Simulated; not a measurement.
# Al2O3 (R-3c): the host for defect calculations, part 2 of 3

Aim: the runs on the perfect crystal Al2O3 (R-3c) that a defect calculation needs first.

Plane-wave PAW DFT, PBEsol; relaxation of the host's cell and atoms (the session's first sound run).

So far. Step 3 (Dielectric tensors of the host): The principal values of the electronic dielectric tensor are 3.26, 3.30 and 3.30. The principal values of the static dielectric tensor are 9.72, 9.72 and 11.81. The relaxed cell has a = 4.774, c = 13.015 Å (conventional setting).

## 4. Primitive cell on a dense mesh

A dense mesh gives the host's converged energy, against which the supercell's sampling is tested.

This step: plane-wave PAW DFT, PBEsol; single point of the host's primitive cell on a dense mesh.

File dense/input.yaml:

```yaml
crystal:
  lattice:
    - [2.3869337137, 1.3780968221, 4.3382690299]
    - [-2.3869337137, 1.3780968221, 4.3382690299]
    - [0.0, -2.7561936443, 4.3382690299]
  atoms:
    - { symbol: Al, position: [0.6479208861, 0.6479208861, 0.6479208861] }
    - { symbol: Al, position: [0.8520791139, 0.8520791139, 0.8520791139] }
    - { symbol: Al, position: [0.1479208861, 0.1479208861, 0.1479208861] }
    - { symbol: Al, position: [0.3520791139, 0.3520791139, 0.3520791139] }
    - { symbol: O, position: [0.4441402346, 0.0558597654, 0.75] }
    - { symbol: O, position: [0.9441402346, 0.25, 0.5558597654] }
    - { symbol: O, position: [0.0558597654, 0.75, 0.4441402346] }
    - { symbol: O, position: [0.75, 0.4441402346, 0.0558597654] }
    - { symbol: O, position: [0.25, 0.5558597654, 0.9441402346] }
    - { symbol: O, position: [0.5558597654, 0.9441402346, 0.25] }
basis:
  ecutwfc: 420
  xc_grid: 2
hamiltonian:
  xc: pbesol
kpoints:
  mp_grid: { grid: [7, 7, 7] }
scf:
  occupations: { method: fermi_dirac, width: 0.01 }
  max_iter: 80
```

Launch:

```bash
$ dft run input.yaml --threads 8 --pin off --max-ram 22609MiB --backend cpu --events-out ev --progress --plain --runs-dir out
```

Numbers of over 12 decimals in the logs are rounded to 6 here.

What it wrote:

```text
[...]
Crystal: 10 atoms, lattice volume = 85.622 Å³
Basis set: ecut = 420 eV, 1653 PW (Γ), exchange–correlation on 72×72×72 points (8 copies of the dense FFT grid, shifted against one another)
Bands: 34, of which v1, the nominal top of the filled ones, is band 24 counted from 1 (23 counted from 0)
Symmetry: 12 space group operations
[...]
k-points: 44 of 343
[...]
SCF iter   1: F=—  HF=-5478.899335 eV  |F-HF|=—  |Δ(HF+E_count)|=         —  Δρ=1.61e-2  dr2=1.69e-1  ethr=1.77e-3  ⟨swp⟩=7.5  Hψ=7992  notcnv=0  defer=1
[...]
SCF iter   6: F=-5478.848243 eV  HF=-5478.848243 eV  |F-HF|=3.71e-9  |Δ(HF+E_count)|=   5.96e-8  Δρ=3.21e-6  dr2=1.17e-8  ethr=2.08e-10  ⟨swp⟩=2.0  Hψ=2684  notcnv=0
SCF 1 converged in 6 iterations: F = -5478.848243 eV  dr2 = 1.17e-8
[...]
SCF converged after 6 iterations
Free energy (F): -5478.848243 eV
[...]
Internal energy: -5478.848243 eV  (E = F + TS)
E sigma→0 (E₀):  -5478.848243 eV
Fermi energy:    10.557597 eV
[...]
```

Elapsed: 1.2 s, on 8 threads of Arm Neoverse V2, shared host; peak memory 0.47 GiB.

## 5. Self-consistent run

This step: plane-wave PAW DFT, PBEsol; single point of the defect-free supercell, a test of its k-points.

System of this step: Al2O3 (R-3c). The cell holds 80 atoms: 32 Al and 48 O. Cell: a = 10.280 Å, b = 10.280 Å, c = 10.280 Å, α = 55.3°, β = 55.3°, γ = 55.3°.

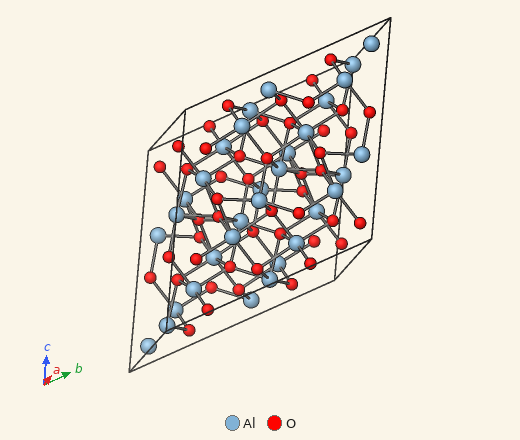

The cell of this step (aluminium light blue, oxygen red). Bonds to atoms that aren't drawn are left out.

File pristine.sampling/input.yaml:

```yaml
crystal:
  lattice:
    - [4.7738674274, 2.7561936443, 8.6765380597]
    - [-4.7738674274, 2.7561936443, 8.6765380597]
    - [0.0, -5.5123872885, 8.6765380597]
  atoms:
    - { symbol: Al, position: [0.323960443, 0.323960443, 0.323960443] }
    - { symbol: Al, position: [0.426039557, 0.426039557, 0.426039557] }
    - { symbol: Al, position: [0.073960443, 0.073960443, 0.073960443] }
    - { symbol: Al, position: [0.176039557, 0.176039557, 0.176039557] }
    - { symbol: O, position: [0.2220701173, 0.0279298827, 0.375] }
    - { symbol: O, position: [0.4720701173, 0.125, 0.2779298827] }
    - { symbol: O, position: [0.0279298827, 0.375, 0.2220701173] }
    - { symbol: O, position: [0.375, 0.2220701173, 0.0279298827] }
    - { symbol: O, position: [0.125, 0.2779298827, 0.4720701173] }
    - { symbol: O, position: [0.2779298827, 0.4720701173, 0.125] }
    - { symbol: Al, position: [0.323960443, 0.323960443, 0.823960443] }
    - { symbol: Al, position: [0.426039557, 0.426039557, 0.926039557] }
    - { symbol: Al, position: [0.073960443, 0.073960443, 0.573960443] }
    - { symbol: Al, position: [0.176039557, 0.176039557, 0.676039557] }
    - { symbol: O, position: [0.2220701173, 0.0279298827, 0.875] }
    - { symbol: O, position: [0.4720701173, 0.125, 0.7779298827] }
    - { symbol: O, position: [0.0279298827, 0.375, 0.7220701173] }
    - { symbol: O, position: [0.375, 0.2220701173, 0.5279298827] }
    - { symbol: O, position: [0.125, 0.2779298827, 0.9720701173] }
    - { symbol: O, position: [0.2779298827, 0.4720701173, 0.625] }
    - { symbol: Al, position: [0.323960443, 0.823960443, 0.323960443] }
    - { symbol: Al, position: [0.426039557, 0.926039557, 0.426039557] }
    - { symbol: Al, position: [0.073960443, 0.573960443, 0.073960443] }
    - { symbol: Al, position: [0.176039557, 0.676039557, 0.176039557] }
    - { symbol: O, position: [0.2220701173, 0.5279298827, 0.375] }
    - { symbol: O, position: [0.4720701173, 0.625, 0.2779298827] }
    - { symbol: O, position: [0.0279298827, 0.875, 0.2220701173] }
    - { symbol: O, position: [0.375, 0.7220701173, 0.0279298827] }
    - { symbol: O, position: [0.125, 0.7779298827, 0.4720701173] }
    - { symbol: O, position: [0.2779298827, 0.9720701173, 0.125] }
    - { symbol: Al, position: [0.323960443, 0.823960443, 0.823960443] }
    - { symbol: Al, position: [0.426039557, 0.926039557, 0.926039557] }
    - { symbol: Al, position: [0.073960443, 0.573960443, 0.573960443] }
    - { symbol: Al, position: [0.176039557, 0.676039557, 0.676039557] }
    - { symbol: O, position: [0.2220701173, 0.5279298827, 0.875] }
    - { symbol: O, position: [0.4720701173, 0.625, 0.7779298827] }
    - { symbol: O, position: [0.0279298827, 0.875, 0.7220701173] }
    - { symbol: O, position: [0.375, 0.7220701173, 0.5279298827] }
    - { symbol: O, position: [0.125, 0.7779298827, 0.9720701173] }
    - { symbol: O, position: [0.2779298827, 0.9720701173, 0.625] }
    - { symbol: Al, position: [0.823960443, 0.323960443, 0.323960443] }
    - { symbol: Al, position: [0.926039557, 0.426039557, 0.426039557] }
    - { symbol: Al, position: [0.573960443, 0.073960443, 0.073960443] }
    - { symbol: Al, position: [0.676039557, 0.176039557, 0.176039557] }
    - { symbol: O, position: [0.7220701173, 0.0279298827, 0.375] }
    - { symbol: O, position: [0.9720701173, 0.125, 0.2779298827] }
    - { symbol: O, position: [0.5279298827, 0.375, 0.2220701173] }
    - { symbol: O, position: [0.875, 0.2220701173, 0.0279298827] }
    - { symbol: O, position: [0.625, 0.2779298827, 0.4720701173] }
    - { symbol: O, position: [0.7779298827, 0.4720701173, 0.125] }
    - { symbol: Al, position: [0.823960443, 0.323960443, 0.823960443] }
    - { symbol: Al, position: [0.926039557, 0.426039557, 0.926039557] }
    - { symbol: Al, position: [0.573960443, 0.073960443, 0.573960443] }
    - { symbol: Al, position: [0.676039557, 0.176039557, 0.676039557] }
    - { symbol: O, position: [0.7220701173, 0.0279298827, 0.875] }
    - { symbol: O, position: [0.9720701173, 0.125, 0.7779298827] }
    - { symbol: O, position: [0.5279298827, 0.375, 0.7220701173] }
    - { symbol: O, position: [0.875, 0.2220701173, 0.5279298827] }
    - { symbol: O, position: [0.625, 0.2779298827, 0.9720701173] }
    - { symbol: O, position: [0.7779298827, 0.4720701173, 0.625] }
    - { symbol: Al, position: [0.823960443, 0.823960443, 0.323960443] }
    - { symbol: Al, position: [0.926039557, 0.926039557, 0.426039557] }
    - { symbol: Al, position: [0.573960443, 0.573960443, 0.073960443] }
    - { symbol: Al, position: [0.676039557, 0.676039557, 0.176039557] }
    - { symbol: O, position: [0.7220701173, 0.5279298827, 0.375] }
    - { symbol: O, position: [0.9720701173, 0.625, 0.2779298827] }
    - { symbol: O, position: [0.5279298827, 0.875, 0.2220701173] }
    - { symbol: O, position: [0.875, 0.7220701173, 0.0279298827] }
    - { symbol: O, position: [0.625, 0.7779298827, 0.4720701173] }
    - { symbol: O, position: [0.7779298827, 0.9720701173, 0.125] }
    - { symbol: Al, position: [0.823960443, 0.823960443, 0.823960443] }
    - { symbol: Al, position: [0.926039557, 0.926039557, 0.926039557] }
    - { symbol: Al, position: [0.573960443, 0.573960443, 0.573960443] }
    - { symbol: Al, position: [0.676039557, 0.676039557, 0.676039557] }
    - { symbol: O, position: [0.7220701173, 0.5279298827, 0.875] }
    - { symbol: O, position: [0.9720701173, 0.625, 0.7779298827] }
    - { symbol: O, position: [0.5279298827, 0.875, 0.7220701173] }
    - { symbol: O, position: [0.875, 0.7220701173, 0.5279298827] }
    - { symbol: O, position: [0.625, 0.7779298827, 0.9720701173] }
    - { symbol: O, position: [0.7779298827, 0.9720701173, 0.625] }
basis:
  ecutwfc: 420
  xc_grid: 2
hamiltonian:
  xc: pbesol
kpoints:
  mp_grid: { grid: [1, 1, 1], shift: [0.25, 0.25, 0.25] }
scf:
  occupations: { method: fermi_dirac, width: 0.01 }
  max_iter: 80
```

What it wrote:

```text
[...]
Crystal: 80 atoms, lattice volume = 684.980 Å³
Basis set: ecut = 420 eV, 13367 PW (Γ), exchange–correlation on 144×144×144 points (8 copies of the dense FFT grid, shifted against one another)
Bands: 272, of which v1, the nominal top of the filled ones, is band 192 counted from 1 (191 counted from 0)
Symmetry: 96 space group operations
[...]
k-points: 1
[...]
SCF iter   1: F=—  HF=-43830.857762 eV  |F-HF|=—  |Δ(HF+E_count)|=         —  Δρ=1.57e-2  dr2=1.27e0  ethr=1.77e-3  ⟨swp⟩=7.0  Hψ=1299  notcnv=0  defer=13
[...]
SCF iter   6: F=-43830.467178 eV  HF=-43830.467178 eV  |F-HF|=1.68e-8  |Δ(HF+E_count)|=   5.20e-7  Δρ=5.30e-6  dr2=1.77e-7  ethr=1.78e-10  ⟨swp⟩=2.0  Hψ=418  notcnv=0
SCF 1 converged in 6 iterations: F = -43830.467178 eV  dr2 = 1.77e-7
[...]
SCF converged after 6 iterations
Free energy (F): -43830.467178 eV
[...]
Internal energy: -43830.467178 eV  (E = F + TS)
E sigma→0 (E₀):  -43830.467178 eV
Fermi energy:    10.686522 eV
[...]
```

Wall time 4.1 s (8 threads); peak memory 1.4 GiB; 21 s of CPU time.

This step gave:

```
energy over dense mesh : 0.003985 eV/atom
```

## 6. Defect free supercell relaxed from its symmetric sites

This cell, the one that will hold the defects, is built from the relaxed host. Its coarser k-points can move the atoms a little, so it is relaxed from the symmetric sites, as the reference for the test of stability.

This step: plane-wave PAW DFT, PBEsol; relaxation of the defect-free supercell from its symmetric sites.

pristine.symmetric/input.yaml, as its differences from pristine.sampling/input.yaml of step 5:

```diff
@@ -96 +96,12 @@
   max_iter: 80
+output:
+  forces: true
+relax:
+  f_tol: 0.01
+  max_steps: 60
+  escape_saddle: false
+checkpoint:
+  write: "../pristine.symmetric.run"
+  compress: false
+  write_wavefunctions: false
+  write_every: 100000
```

What it wrote:

```text
[...]
Crystal: 80 atoms, lattice volume = 684.980 Å³
Basis set: ecut = 420 eV, 13367 PW (Γ), exchange–correlation on 144×144×144 points (8 copies of the dense FFT grid, shifted against one another)
Bands: 272, of which v1, the nominal top of the filled ones, is band 192 counted from 1 (191 counted from 0)
Symmetry: 96 space group operations
[...]
k-points: 1
[...]
SCF iter   1: F=—  HF=-43830.857762 eV  |F-HF|=—  |Δ(HF+E_count)|=         —  Δρ=1.57e-2  dr2=1.27e0  ethr=1.77e-3  ⟨swp⟩=7.0  Hψ=1299  notcnv=0  defer=13
[...]
SCF iter   6: F=-43830.467178 eV  HF=-43830.467178 eV  |F-HF|=1.86e-8  |Δ(HF+E_count)|=   5.18e-7  Δρ=5.24e-6  dr2=1.64e-7  ethr=4.99e-10  ⟨swp⟩=2.0  Hψ=692  notcnv=0
SCF 1 converged in 6 iterations: F = -43830.467178 eV  dr2 = 1.64e-7
[...]
relax step   1: F+E_penalty+E_count = -43830.46717765 eV  Δ(F+E_penalty+E_count) = +0.000e0 eV  max|allowed force component| = 9.058e-3 eV/Å  Δτ_max = 0.0000 Å  (6 SCF iters, dr2 threshold 2.50e-6 eV, accepted)
[...]
SCF iter   2: F=-43830.467178 eV  HF=-43830.467178 eV  |F-HF|=1.26e-8  |Δ(HF+E_count)|=   7.74e-5  Δρ=2.86e-6  dr2=6.83e-8  ethr=2.60e-11  ⟨swp⟩=2.0  Hψ=801  notcnv=0
SCF 2 converged in 2 iterations: F = -43830.467178 eV  dr2 = 6.83e-8
relax step   2: F+E_penalty+E_count = -43830.46717766 eV  Δ(F+E_penalty+E_count) = -1.135e-8 eV  max|allowed force component| = 9.061e-3 eV/Å  Δτ_max = 0.0000 Å  (2 SCF iters, accepted)
SCF converged after 2 iterations
Free energy (F): -43830.467178 eV
[...]
Internal energy: -43830.467178 eV  (E = F + TS)
E sigma→0 (E₀):  -43830.467178 eV
Fermi energy:    10.686504 eV
[...]
--- Forces (eV/Å), atoms counted from 1 ---
  atom   1  Al     0.00000000    -0.00000000    -0.00379128
  atom   2  Al     0.00000000     0.00000000     0.00379128
  atom   3  Al    -0.00000000    -0.00000000    -0.00379128
  atom   4  Al    -0.00000000     0.00000000     0.00379128
  atom   5  O     -0.00906056    -0.00000000    -0.00000000
  atom   6  O     -0.00453028    -0.00784668     0.00000000
  atom   7  O      0.00453028     0.00784668    -0.00000000
  atom   8  O      0.00453028    -0.00784668     0.00000000
  atom   9  O     -0.00453028     0.00784668    -0.00000000
  atom  10  O      0.00906056     0.00000000     0.00000000
  atom  11  Al     0.00000000    -0.00000000    -0.00379128
  atom  12  Al     0.00000000     0.00000000     0.00379128
  atom  13  Al    -0.00000000    -0.00000000    -0.00379128
  atom  14  Al    -0.00000000     0.00000000     0.00379128
  atom  15  O     -0.00906056    -0.00000000    -0.00000000
  atom  16  O     -0.00453028    -0.00784668     0.00000000
  atom  17  O      0.00453028     0.00784668    -0.00000000
  atom  18  O      0.00453028    -0.00784668     0.00000000
  atom  19  O     -0.00453028     0.00784668    -0.00000000
  atom  20  O      0.00906056     0.00000000     0.00000000
  atom  21  Al     0.00000000    -0.00000000    -0.00379128
  atom  22  Al     0.00000000     0.00000000     0.00379128
  atom  23  Al    -0.00000000    -0.00000000    -0.00379128
  atom  24  Al    -0.00000000     0.00000000     0.00379128
  atom  25  O     -0.00906056    -0.00000000    -0.00000000
  atom  26  O     -0.00453028    -0.00784668     0.00000000
  atom  27  O      0.00453028     0.00784668    -0.00000000
  atom  28  O      0.00453028    -0.00784668     0.00000000
  atom  29  O     -0.00453028     0.00784668    -0.00000000
  atom  30  O      0.00906056     0.00000000     0.00000000
  atom  31  Al     0.00000000    -0.00000000    -0.00379128
  atom  32  Al     0.00000000     0.00000000     0.00379128
  atom  33  Al    -0.00000000    -0.00000000    -0.00379128
  atom  34  Al    -0.00000000     0.00000000     0.00379128
  atom  35  O     -0.00906056    -0.00000000    -0.00000000
  atom  36  O     -0.00453028    -0.00784668     0.00000000
  atom  37  O      0.00453028     0.00784668    -0.00000000
  atom  38  O      0.00453028    -0.00784668     0.00000000
  atom  39  O     -0.00453028     0.00784668    -0.00000000
  atom  40  O      0.00906056     0.00000000     0.00000000
[...]
atom  69  O     -0.00453028     0.00784668    -0.00000000
  atom  70  O      0.00906056     0.00000000     0.00000000
  atom  71  Al     0.00000000    -0.00000000    -0.00379128
  atom  72  Al     0.00000000     0.00000000     0.00379128
  atom  73  Al    -0.00000000    -0.00000000    -0.00379128
  atom  74  Al    -0.00000000     0.00000000     0.00379128
  atom  75  O     -0.00906056    -0.00000000    -0.00000000
  atom  76  O     -0.00453028    -0.00784668     0.00000000
  atom  77  O      0.00453028     0.00784668    -0.00000000
  atom  78  O      0.00453028    -0.00784668     0.00000000
  atom  79  O     -0.00453028     0.00784668    -0.00000000
  atom  80  O      0.00906056     0.00000000     0.00000000
  max |Σ_I F_I| component: 6.94e-17 eV/Å
--- Relaxed structure (2 steps of the walk, 2 accepted, 0 SCFs on fresh bases) ---
  F+E_penalty+E_count = -43830.46717766 eV   max|allowed force component| = 9.061e-3 eV/Å
  atoms:
    - { symbol: Al, position: [0.323960443, 0.323960443, 0.323960] }
    - { symbol: Al, position: [0.426039557, 0.426039557, 0.426040] }
    - { symbol: Al, position: [0.073960443, 0.073960443, 0.073960] }
    - { symbol: Al, position: [0.176040, 0.176040, 0.176040] }
    - { symbol: O, position: [0.2220701173, 0.027930, 0.375000] }
    - { symbol: O, position: [0.472070, 0.125, 0.277930] }
    - { symbol: O, position: [0.027930, 0.375, 0.222070] }
    - { symbol: O, position: [0.375, 0.222070, 0.027930] }
    - { symbol: O, position: [0.125, 0.277930, 0.472070] }
    - { symbol: O, position: [0.277930, 0.472070, 0.125] }
    - { symbol: Al, position: [0.323960, 0.323960, 0.823960443] }
    - { symbol: Al, position: [0.426040, 0.426040, 0.926040] }
    - { symbol: Al, position: [0.073960, 0.073960, 0.573960443] }
    - { symbol: Al, position: [0.176039557, 0.176039557, 0.676039557] }
    - { symbol: O, position: [0.222070, 0.027930, 0.875] }
    - { symbol: O, position: [0.472070, 0.125, 0.7779298827] }
    - { symbol: O, position: [0.027930, 0.375000, 0.722070] }
    - { symbol: O, position: [0.375000, 0.222070, 0.527930] }
    - { symbol: O, position: [0.125000, 0.277930, 0.972070] }
    - { symbol: O, position: [0.277930, 0.472070, 0.625] }
    - { symbol: Al, position: [0.323960, 0.823960443, 0.323960] }
    - { symbol: Al, position: [0.426039557, 0.926039557, 0.426040] }
    - { symbol: Al, position: [0.073960, 0.573960443, 0.073960] }
    - { symbol: Al, position: [0.176039557, 0.676039557, 0.176040] }
    - { symbol: O, position: [0.222070, 0.5279298827, 0.375000] }
    - { symbol: O, position: [0.472070, 0.625, 0.277930] }
    - { symbol: O, position: [0.027930, 0.875000, 0.222070] }
    - { symbol: O, position: [0.375, 0.7220701173, 0.027930] }
    - { symbol: O, position: [0.125000, 0.777930, 0.472070] }
    - { symbol: O, position: [0.2779298827, 0.972070, 0.125] }
    - { symbol: Al, position: [0.323960, 0.823960443, 0.823960443] }
    - { symbol: Al, position: [0.426040, 0.926040, 0.926040] }
    - { symbol: Al, position: [0.073960, 0.573960443, 0.573960443] }
    - { symbol: Al, position: [0.176040, 0.676040, 0.676040] }
    - { symbol: O, position: [0.222070, 0.5279298827, 0.875] }
    - { symbol: O, position: [0.4720701173, 0.625, 0.7779298827] }
    - { symbol: O, position: [0.027930, 0.875000, 0.722070] }
    - { symbol: O, position: [0.375, 0.7220701173, 0.527930] }
    - { symbol: O, position: [0.125000, 0.777930, 0.972070] }
    - { symbol: O, position: [0.277930, 0.972070, 0.625] }
    - { symbol: Al, position: [0.823960443, 0.323960, 0.323960] }
    - { symbol: Al, position: [0.926039557, 0.426039557, 0.426040] }
    - { symbol: Al, position: [0.573960443, 0.073960, 0.073960] }
    - { symbol: Al, position: [0.676039557, 0.176039557, 0.176040] }
    - { symbol: O, position: [0.7220701173, 0.027930, 0.375000] }
    - { symbol: O, position: [0.972070, 0.125000, 0.2779298827] }
    - { symbol: O, position: [0.5279298827, 0.375, 0.222070] }
    - { symbol: O, position: [0.875000, 0.222070, 0.027930] }
    - { symbol: O, position: [0.625, 0.277930, 0.472070] }
    - { symbol: O, position: [0.777930, 0.472070, 0.125] }
    - { symbol: Al, position: [0.823960443, 0.323960, 0.823960443] }
    - { symbol: Al, position: [0.926040, 0.426040, 0.926040] }
    - { symbol: Al, position: [0.573960443, 0.073960, 0.573960443] }
    - { symbol: Al, position: [0.676040, 0.176040, 0.676040] }
    - { symbol: O, position: [0.7220701173, 0.027930, 0.875000] }
    - { symbol: O, position: [0.9720701173, 0.125000, 0.777930] }
    - { symbol: O, position: [0.5279298827, 0.375, 0.722070] }
    - { symbol: O, position: [0.875000, 0.222070, 0.5279298827] }
    - { symbol: O, position: [0.625, 0.277930, 0.972070] }
    - { symbol: O, position: [0.7779298827, 0.472070, 0.625000] }
    - { symbol: Al, position: [0.823960443, 0.823960443, 0.323960] }
    - { symbol: Al, position: [0.926039557, 0.926039557, 0.426040] }
    - { symbol: Al, position: [0.573960, 0.573960, 0.073960] }
    - { symbol: Al, position: [0.676039557, 0.676039557, 0.176040] }
    - { symbol: O, position: [0.7220701173, 0.5279298827, 0.375000] }
    - { symbol: O, position: [0.9720701173, 0.625, 0.2779298827] }
    - { symbol: O, position: [0.5279298827, 0.875000, 0.222070] }
    - { symbol: O, position: [0.875000, 0.722070, 0.027930] }
    - { symbol: O, position: [0.625000, 0.777930, 0.472070] }
    - { symbol: O, position: [0.777930, 0.972070, 0.125000] }
    - { symbol: Al, position: [0.823960443, 0.823960443, 0.823960] }
    - { symbol: Al, position: [0.926039557, 0.926039557, 0.926040] }
    - { symbol: Al, position: [0.573960443, 0.573960443, 0.573960443] }
    - { symbol: Al, position: [0.676039557, 0.676039557, 0.676040] }
    - { symbol: O, position: [0.722070, 0.527930, 0.875] }
    - { symbol: O, position: [0.9720701173, 0.625, 0.777930] }
    - { symbol: O, position: [0.5279298827, 0.875000, 0.722070] }
    - { symbol: O, position: [0.875000, 0.722070, 0.527930] }
    - { symbol: O, position: [0.625000, 0.777930, 0.972070] }
    - { symbol: O, position: [0.777930, 0.972070, 0.625000] }
```

It took 7.8 s on 8 threads; peak memory 1.4 GiB; 39 s of CPU time.

No atom moved by 0.005 Å in the relaxation.

(Part 2 of 3 ends here.)

[Logs are printed without paths, hosts, clocks, repeated set-up lines and the standing remarks that a program may print on its own settings, such as how far it seeks lower states.]

[Hosts, paths, dates, database ids (printed as entryN), source tags and the programs' standing remarks are cut or masked in the printed files.]

[Runs of the host that timed out are not shown.]

[For some hosts the program warned that the k-mesh of the response run may be too coarse for force constants and the static dielectric constant; such warnings are not always shown.]
